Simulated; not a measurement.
# InNH6: molecular dynamics

- system: InNH6 (In(NH3)H3)
- method: RKS r2SCAN/def2-SVP

The geometry comes from this level: PBE-D4/def2-TZVP. Figures and captions count atoms from 1; the log counts them from 0 in places.

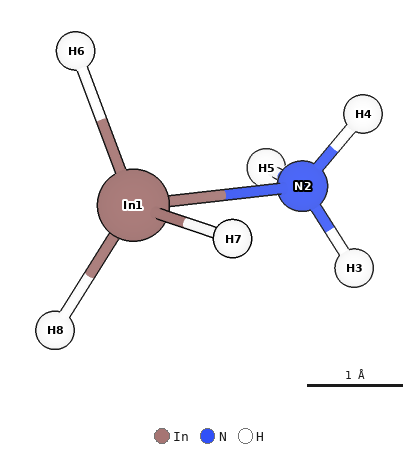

The starting structure (ball-and-stick view, seen at a tilt; atoms are numbered from 1 in the order of the input). Sticks mark near contacts. Bond lengths as drawn: H–In 1.75 Å, H–N 1.02 Å and In–N 2.43 Å.

## Input file
```yaml
crystal:
  periodic: [false, false, false]
  atoms:
    - {symbol: In, position_ang: [-0.001650, 0.003422, -1.283155]}
    - {symbol: N, position_ang: [0.001200, -0.002515, 1.142148]}
    - {symbol: H, position_ang: [-0.951413, 0.031197, 1.509760]}
    - {symbol: H, position_ang: [0.509189, 0.803934, 1.510029]}
    - {symbol: H, position_ang: [0.448024, -0.847192, 1.503623]}
    - {symbol: H, position_ang: [1.735129, -0.020342, -1.462400]}
    - {symbol: H, position_ang: [-0.849385, 1.519953, -1.457234]}
    - {symbol: H, position_ang: [-0.891104, -1.488458, -1.462751]}
basis:
  gaussian: {orbitals: def2-SVP}
hamiltonian: {xc: {name: r2SCAN}}
md: {timestep: 1 fs, n_steps: 15, ensemble: nvt_langevin, temperature: 500, initial_velocities: maxwell_boltzmann, friction: 0.01, seed: 202}
scf: {omitted_lower_state_checks: [starts]}
```

Command:
```bash
dft run in.yaml --threads 4 --pin off --events-out ev --progress --plain --max-ram 3916MiB
```

## Log
```
Functional definition: r2SCAN
  name "r2SCAN"
  cite "Furness, Kaplan, Ning, Perdew & Sun, J. Phys. Chem. Lett. 11, 8208 (2020) doi:10.1021/acs.jpclett.0c02405"
  cite "Furness, Kaplan, Ning, Perdew & Sun, J. Phys. Chem. Lett. 11, 9248 (2020) doi:10.1021/acs.jpclett.0c03077"
  parent r2scan
  parameter k0 = 0.174
  parameter k1 = 0.065
  parameter a1 = 4.9479
  exchange = r2scan_x(k0 = k0, k1 = k1, a1 = a1)
  correlation = r2scan_c
these checks for a lower state are left out or cut short: starts
836 factors; their error is unknown
mean field evaluation 1: about -6755.9001 eV, gradient 4.9e1 eV
mean field evaluation 2: about -6748.1416 eV, gradient 7.4e1 eV
mean field evaluation 4: about -6760.8888 eV, gradient 1.2e0 eV
mean field evaluation 8: about -6760.8749 eV, gradient 2.1e-2 eV
mean field -6760.87491319 eV, -248.4575703742 hartree, gradient 3.7e-6 eV, S^2 0.000000; 0 other end points of the search recorded, 0 dependent functions left out
the calculation of the forces begins
reference -6760.87492846 eV, -248.4575709354 hartree; 17, 17 occupied and 53, 53 virtual orbitals, 836 factors
md step     0: t =     0.00 fs  T =   437.5 K  F+E_penalty+E_count = -6760.87491319 eV  E_kin = 0.452410 eV  (24 SCF iters)
these checks for a lower state are left out or cut short: starts, cluster_reference, orbital_swaps, neighbouring_geometries, increment
836 factors; their error is unknown
mean field evaluation 16: about -6760.8030 eV, gradient 3.7e0 eV
mean field -6760.80444209 eV, -248.4549806091 hartree, gradient 1.1e-5 eV, S^2 0.000000; 0 other end points of the search recorded, 0 dependent functions left out
[... from here on the field's lines of each further geometry are left out, up to the last ...]
md step     1: t =     1.00 fs  T =   381.1 K  F+E_penalty+E_count = -6760.80444209 eV  E_kin = 0.394049 eV  (26 SCF iters)
md step     2: t =     2.00 fs  T =   281.9 K  F+E_penalty+E_count = -6760.69138155 eV  E_kin = 0.291535 eV  (28 SCF iters)
md step     3: t =     3.00 fs  T =   266.3 K  F+E_penalty+E_count = -6760.65015012 eV  E_kin = 0.275354 eV  (26 SCF iters)
md step     4: t =     4.00 fs  T =   319.7 K  F+E_penalty+E_count = -6760.69096706 eV  E_kin = 0.330572 eV  (27 SCF iters)
md step     5: t =     5.00 fs  T =   358.1 K  F+E_penalty+E_count = -6760.73756143 eV  E_kin = 0.370282 eV  (26 SCF iters)
md step     6: t =     6.00 fs  T =   330.2 K  F+E_penalty+E_count = -6760.70612546 eV  E_kin = 0.341423 eV  (25 SCF iters)
md step     7: t =     7.00 fs  T =   258.9 K  F+E_penalty+E_count = -6760.62668384 eV  E_kin = 0.267734 eV  (25 SCF iters)
md step     8: t =     8.00 fs  T =   260.6 K  F+E_penalty+E_count = -6760.62789507 eV  E_kin = 0.269479 eV  (27 SCF iters)
md step     9: t =     9.00 fs  T =   334.6 K  F+E_penalty+E_count = -6760.70671919 eV  E_kin = 0.345968 eV  (26 SCF iters)
md step    10: t =    10.00 fs  T =   377.4 K  F+E_penalty+E_count = -6760.71320636 eV  E_kin = 0.390234 eV  (27 SCF iters)
md step    11: t =    11.00 fs  T =   277.9 K  F+E_penalty+E_count = -6760.62675724 eV  E_kin = 0.287344 eV  (26 SCF iters)
md step    12: t =    12.00 fs  T =   174.9 K  F+E_penalty+E_count = -6760.54228491 eV  E_kin = 0.180827 eV  (27 SCF iters)
md step    13: t =    13.00 fs  T =   177.2 K  F+E_penalty+E_count = -6760.52982856 eV  E_kin = 0.183277 eV  (28 SCF iters)
md step    14: t =    14.00 fs  T =   247.6 K  F+E_penalty+E_count = -6760.58694230 eV  E_kin = 0.256012 eV  (27 SCF iters)
the calculation of the forces begins
reference -6760.61768147 eV, -248.4481172826 hartree; 17, 17 occupied and 53, 53 virtual orbitals, 836 factors
these checks for a lower state are left out or cut short: starts
836 factors; their error is unknown
mean field -6760.61766659 eV, -248.4481167358 hartree, gradient 1.2e-5 eV, S^2 0.000000; 0 other end points of the search recorded, 0 dependent functions left out
the calculation of the forces begins
reference -6760.61768147 eV, -248.4481172826 hartree; 17, 17 occupied and 53, 53 virtual orbitals, 836 factors
md step    15: t =    15.00 fs  T =   250.8 K  F+E_penalty+E_count = -6760.61766659 eV  E_kin = 0.259370 eV  (12 SCF iters)
```

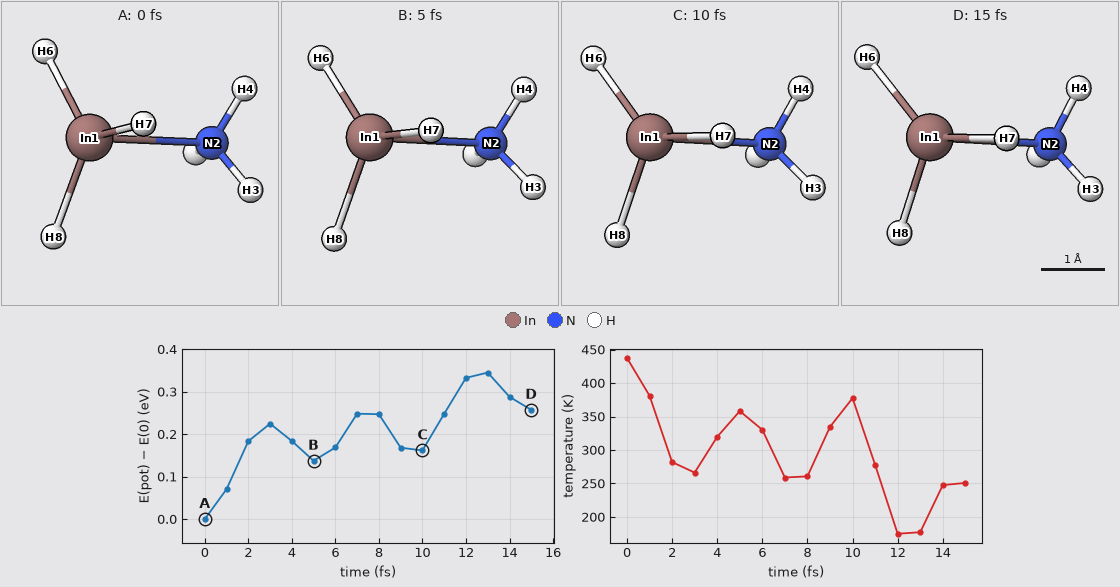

Frames of the molecular dynamics (ball-and-stick, seen at a tilt) above the curves, on which the letters mark them. The trajectory kept here has 16 frames over 15 fs. The temperature starts at 438 K, ranges from 175 to 438 K and averages 263 K over the second half. The potential energy ends 0.257 eV above its first value. After an unweighted best fit of the last frame on the first, the root-mean-square displacement is 0.20 Å, and H7 has moved furthest (0.35 Å).

```
Total energy: -6760.61768147 eV, -248.4481172826 hartree
Atom 0 at     0.028563     0.002070    -1.260871 Å, force    -0.192732     0.286322     0.261994 eV/Å
Atom 1 at    -0.120706    -0.018810     1.113443 Å, force     0.767508    -1.049232     0.400335 eV/Å
Atom 2 at    -1.077756     0.064569     1.444028 Å, force    -0.186751     0.243823    -0.023514 eV/Å
Atom 3 at     0.435427     0.738838     1.484185 Å, force    -0.026046     0.605074     0.261052 eV/Å
Atom 4 at     0.264588    -0.855612     1.582159 Å, force    -0.232316     0.216306    -0.358177 eV/Å
Atom 5 at     1.777240    -0.210977    -1.609375 Å, force    -0.569750     0.427851     0.141703 eV/Å
Atom 6 at    -1.054911     1.473317    -1.099528 Å, force     0.690117    -0.569612    -0.433658 eV/Å
Atom 7 at    -0.755704    -1.542793    -1.286276 Å, force    -0.250029    -0.160533    -0.249734 eV/Å
Dipole moment:     0.016709     0.059292     0.968855 e Å
Checks for a lower state left out: starts
```

## Trajectory as extended XYZ (Å, eV, eV/Å), 16 frames, from step=0 to step=15
```
8
Properties=species:S:1:pos:R:3:forces:R:3 step=0 time_fs=0.0 energy=-6760.87491 temperature=437.5
In   -0.0016    0.0034   -1.2832    0.0001   0.0002   0.1112
N     0.0012   -0.0025    1.1421    0.0011  -0.0019  -0.1639
H    -0.9514    0.0312    1.5098    0.0700  -0.0024   0.0203
H     0.5092    0.8039    1.5100   -0.0380  -0.0588   0.0202
H     0.4480   -0.8472    1.5036   -0.0329   0.0627   0.0217
H     1.7351   -0.0203   -1.4624   -0.0644   0.0006  -0.0031
H    -0.8494    1.5200   -1.4572    0.0313  -0.0557  -0.0032
H    -0.8911   -1.4885   -1.4628    0.0328   0.0552  -0.0031
8
Properties=species:S:1:pos:R:3:forces:R:3 step=1 time_fs=1.0 energy=-6760.80444 temperature=381.1
In   -0.0003    0.0039   -1.2829   -0.2588  -0.3654   0.1744
N    -0.0047   -0.0071    1.1374   -1.1770   1.6085   0.5824
H    -0.9957    0.0600    1.5203    1.5820  -0.2390  -0.5625
H     0.5060    0.8337    1.5109   -0.5178  -1.0893  -0.3805
H     0.4310   -0.8437    1.5024    0.1372  -0.2830   0.2855
H     1.7121   -0.0381   -1.4679    0.1945   0.0119  -0.0374
H    -0.8545    1.4973   -1.4242   -0.0737   0.1339  -0.0553
H    -0.8911   -1.5111   -1.4497    0.1136   0.2223  -0.0066
8
Properties=species:S:1:pos:R:3:forces:R:3 step=2 time_fs=2.0 energy=-6760.69138 temperature=281.9
In    0.0009    0.0041   -1.2824   -0.4916  -0.6743   0.2329
N    -0.0111   -0.0101    1.1335   -1.8600   2.4455   0.9310
H    -1.0273    0.0876    1.5256    2.3682  -0.4794  -0.8756
H     0.4966    0.8502    1.5093   -0.6478  -1.5578  -0.5417
H     0.4162   -0.8446    1.5020    0.1891  -0.4167   0.4394
H     1.6907   -0.0587   -1.4761    0.4467   0.0207  -0.0717
H    -0.8590    1.4772   -1.3904   -0.1733   0.3078  -0.1002
H    -0.8896   -1.5314   -1.4365    0.1687   0.3542  -0.0140
8
Properties=species:S:1:pos:R:3:forces:R:3 step=3 time_fs=3.0 energy=-6760.65015 temperature=266.3
In    0.0023    0.0042   -1.2818   -0.6646  -0.9470   0.2807
N    -0.0187   -0.0117    1.1301   -1.9878   2.4363   1.0000
H    -1.0366    0.1100    1.5230    2.4308  -0.6490  -0.9393
H     0.4802    0.8513    1.5034   -0.4845  -1.5288  -0.5073
H     0.4019   -0.8508    1.5041    0.1153  -0.2724   0.4321
H     1.6742   -0.0816   -1.4837    0.6474   0.0274  -0.1026
H    -0.8617    1.4595   -1.3576   -0.2661   0.4662  -0.1384
H    -0.8864   -1.5508   -1.4225    0.2094   0.4675  -0.0251
8
Properties=species:S:1:pos:R:3:forces:R:3 step=4 time_fs=4.0 energy=-6760.69097 temperature=319.7
In    0.0040    0.0044   -1.2810   -0.7501  -1.1663   0.3160
N    -0.0279   -0.0124    1.1274   -1.4808   1.7335   0.8148
H    -1.0221    0.1238    1.5124    1.7634  -0.6906  -0.7485
H     0.4624    0.8407    1.4926   -0.1388  -1.1458  -0.3332
H     0.3882   -0.8614    1.5071   -0.0416   0.0859   0.2893
H     1.6648   -0.1033   -1.4937    0.7538   0.0377  -0.1230
H    -0.8678    1.4428   -1.3252   -0.3397   0.5973  -0.1708
H    -0.8810   -1.5674   -1.4041    0.2339   0.5483  -0.0445
8
Properties=species:S:1:pos:R:3:forces:R:3 step=5 time_fs=5.0 energy=-6760.73756 temperature=358.1
In    0.0059    0.0045   -1.2798   -0.7734  -1.2347   0.3370
N    -0.0383   -0.0117    1.1256   -0.3850   0.4762   0.3114
H    -0.9938    0.1280    1.4951    0.3628  -0.5695  -0.2893
H     0.4431    0.8228    1.4806    0.3662  -0.4391  -0.0396
H     0.3740   -0.8720    1.5138   -0.2132   0.5141   0.0758
H     1.6631   -0.1237   -1.5053    0.7482   0.0618  -0.1291
H    -0.8803    1.4335   -1.2923   -0.3356   0.6081  -0.1964
H    -0.8710   -1.5794   -1.3841    0.2300   0.5831  -0.0699
8
Properties=species:S:1:pos:R:3:forces:R:3 step=6 time_fs=6.0 energy=-6760.70612 temperature=330.2
In    0.0080    0.0044   -1.2782   -0.7627  -1.1446   0.3430
N    -0.0484   -0.0107    1.1240    0.8916  -0.8706  -0.5090
H    -0.9648    0.1288    1.4782   -1.4758  -0.3417   0.3218
H     0.4237    0.8017    1.4686    0.9970   0.5173   0.3359
H     0.3575   -0.8742    1.5238   -0.2557   0.6770  -0.0543
H     1.6690   -0.1438   -1.5149    0.6443   0.1014  -0.1200
H    -0.8973    1.4343   -1.2584   -0.2402   0.4850  -0.2209
H    -0.8584   -1.5853   -1.3674    0.2016   0.5763  -0.0965
8
Properties=species:S:1:pos:R:3:forces:R:3 step=7 time_fs=7.0 energy=-6760.62668 temperature=258.9
In    0.0103    0.0042   -1.2764   -0.7423  -0.9515   0.3450
N    -0.0571   -0.0108    1.1217    1.7553  -1.7647  -1.2907
H    -0.9488    0.1261    1.4660   -2.9259  -0.1134   0.8043
H     0.4104    0.7839    1.4580    1.5056   1.3625   0.6593
H     0.3410   -0.8677    1.5312   -0.1533   0.4997  -0.0416
H     1.6796   -0.1623   -1.5228    0.4890   0.1513  -0.1015
H    -0.9183    1.4420   -1.2256   -0.0849   0.2801  -0.2508
H    -0.8447   -1.5862   -1.3531    0.1565   0.5361  -0.1240
8
Properties=species:S:1:pos:R:3:forces:R:3 step=8 time_fs=8.0 energy=-6760.62789 temperature=260.6
In    0.0126    0.0041   -1.2746   -0.7205  -0.6915   0.3516
N    -0.0638   -0.0120    1.1185    1.5306  -1.5507  -1.4124
H    -0.9564    0.1218    1.4628   -2.8901  -0.0425   0.7712
H     0.4087    0.7776    1.4526    1.5141   1.5017   0.7067
H     0.3258   -0.8565    1.5349    0.0501   0.0803   0.1011
H     1.6933   -0.1781   -1.5294    0.3097   0.2087  -0.0780
H    -0.9453    1.4542   -1.1963    0.1093   0.0277  -0.2875
H    -0.8288   -1.5840   -1.3391    0.0967   0.4662  -0.1527
8
Properties=species:S:1:pos:R:3:forces:R:3 step=9 time_fs=9.0 energy=-6760.70672 temperature=334.6
In    0.0148    0.0040   -1.2726   -0.6761  -0.4296   0.3623
N    -0.0702   -0.0142    1.1149    0.3369  -0.2519  -0.7178
H    -0.9902    0.1219    1.4707   -1.2906  -0.1574   0.2016
H     0.4191    0.7853    1.4528    0.9371   0.7807   0.4188
H     0.3118   -0.8456    1.5387    0.2464  -0.3739   0.2963
H     1.7077   -0.1902   -1.5367    0.1376   0.2655  -0.0517
H    -0.9737    1.4651   -1.1709    0.2885  -0.1909  -0.3264
H    -0.8107   -1.5783   -1.3250    0.0203   0.3576  -0.1832
8
Properties=species:S:1:pos:R:3:forces:R:3 step=10 time_fs=10.0 energy=-6760.71321 temperature=377.4
In    0.0169    0.0040   -1.2706   -0.5838  -0.1909   0.3686
N    -0.0780   -0.0167    1.1114   -0.6413   0.9561   0.3080
H    -1.0374    0.1186    1.4830    0.5267  -0.2663  -0.4220
H     0.4367    0.7997    1.4574    0.1103  -0.2454   0.0266
H     0.3006   -0.8434    1.5465    0.2619  -0.4382   0.3155
H     1.7230   -0.1998   -1.5473   -0.0359   0.3196  -0.0189
H    -1.0003    1.4718   -1.1469    0.4316  -0.3469  -0.3655
H    -0.7917   -1.5691   -1.3124   -0.0694   0.2119  -0.2122
8
Properties=species:S:1:pos:R:3:forces:R:3 step=11 time_fs=11.0 energy=-6760.62676 temperature=277.9
In    0.0191    0.0041   -1.2684   -0.4808   0.0075   0.3688
N    -0.0865   -0.0185    1.1088   -0.9865   1.3790   1.2042
H    -1.0790    0.1085    1.4946    1.7082  -0.2568  -0.8200
H     0.4532    0.8107    1.4645   -0.5577  -0.9887  -0.2534
H     0.2916   -0.8493    1.5588    0.1201  -0.1192   0.1216
H     1.7386   -0.2065   -1.5586   -0.2005   0.3649   0.0162
H    -1.0233    1.4761   -1.1263    0.5447  -0.4582  -0.4005
H    -0.7764   -1.5596   -1.3006   -0.1475   0.0715  -0.2369
8
Properties=species:S:1:pos:R:3:forces:R:3 step=12 time_fs=12.0 energy=-6760.54229 temperature=174.9
In    0.0214    0.0039   -1.2665   -0.4033   0.1420   0.3624
N    -0.0953   -0.0192    1.1077   -0.9587   1.2640   1.7233
H    -1.1054    0.0976    1.4989    2.2100  -0.1782  -0.9762
H     0.4627    0.8112    1.4715   -0.9166  -1.2761  -0.3764
H     0.2823   -0.8559    1.5707   -0.0302   0.2086  -0.1010
H     1.7514   -0.2111   -1.5691   -0.3254   0.3961   0.0473
H    -1.0403    1.4777   -1.1104    0.6229  -0.5274  -0.4271
H    -0.7669   -1.5527   -1.2924   -0.1986  -0.0288  -0.2521
8
Properties=species:S:1:pos:R:3:forces:R:3 step=13 time_fs=13.0 energy=-6760.52983 temperature=177.2
In    0.0236    0.0033   -1.2646   -0.3354   0.2343   0.3401
N    -0.1038   -0.0190    1.1077   -0.7079   0.7124   1.8362
H    -1.1145    0.0877    1.4908    2.1475  -0.0762  -0.9107
H     0.4625    0.7968    1.4783   -0.9399  -1.0706  -0.3389
H     0.2754   -0.8610    1.5799   -0.1829   0.4538  -0.3066
H     1.7621   -0.2133   -1.5821   -0.4298   0.4159   0.0794
H    -1.0520    1.4787   -1.1011    0.6771  -0.5740  -0.4413
H    -0.7620   -1.5477   -1.2874   -0.2287  -0.0956  -0.2582
8
Properties=species:S:1:pos:R:3:forces:R:3 step=14 time_fs=14.0 energy=-6760.58694 temperature=247.6
In    0.0260    0.0026   -1.2627   -0.2597   0.2845   0.3034
N    -0.1125   -0.0184    1.1095   -0.1470  -0.1579   1.4152
H    -1.1028    0.0759    1.4708    1.3654   0.0709  -0.5857
H     0.4522    0.7695    1.4835   -0.6210  -0.3919  -0.1200
H     0.2701   -0.8616    1.5845   -0.2752   0.4980  -0.4257
H     1.7713   -0.2127   -1.5965   -0.5179   0.4257   0.1127
H    -1.0571    1.4775   -1.0982    0.7002  -0.5892  -0.4424
H    -0.7590   -1.5442   -1.2843   -0.2448  -0.1401  -0.2574
8
Properties=species:S:1:pos:R:3:forces:R:3 step=15 time_fs=15.0 energy=-6760.61767 temperature=250.8
In    0.0286    0.0021   -1.2609   -0.1927   0.2863   0.2620
N    -0.1207   -0.0188    1.1134    0.7675  -1.0492   0.4003
H    -1.0778    0.0646    1.4440   -0.1868   0.2438  -0.0235
H     0.4354    0.7388    1.4842   -0.0260   0.6051   0.2611
H     0.2646   -0.8556    1.5822   -0.2323   0.2163  -0.3582
H     1.7772   -0.2110   -1.6094   -0.5697   0.4279   0.1417
H    -1.0549    1.4733   -1.0995    0.6901  -0.5696  -0.4337
H    -0.7557   -1.5428   -1.2863   -0.2500  -0.1605  -0.2497
```

## Summary

```tsv
quantity	value
outcome	finished
mean temperature over the second half	263 K
trajectory	15 steps, 15 fs
ensemble	nvt_langevin
temperature in the input	500 K
time step	1 fs
potential energy (last step)	−6760.6177 eV
SCF solution under orbital rotations (last step)	stable
largest force (length of the vector) (last step)	1.360 eV/Å
dipole moment (last step)	4.66 D
hardware	4 threads of Arm Neoverse V2, 95 GiB of memory available, shared host
wall time	14 s (CPU time 50 s)
peak memory	0.28 GiB
```

So short a trajectory is not equilibrated. The logged temperature at the start can lie below the typed one, since it is counted over all degrees of freedom. The mean temperature stays far from the 500 K of the thermostat over the second half: the run isn't equilibrated.
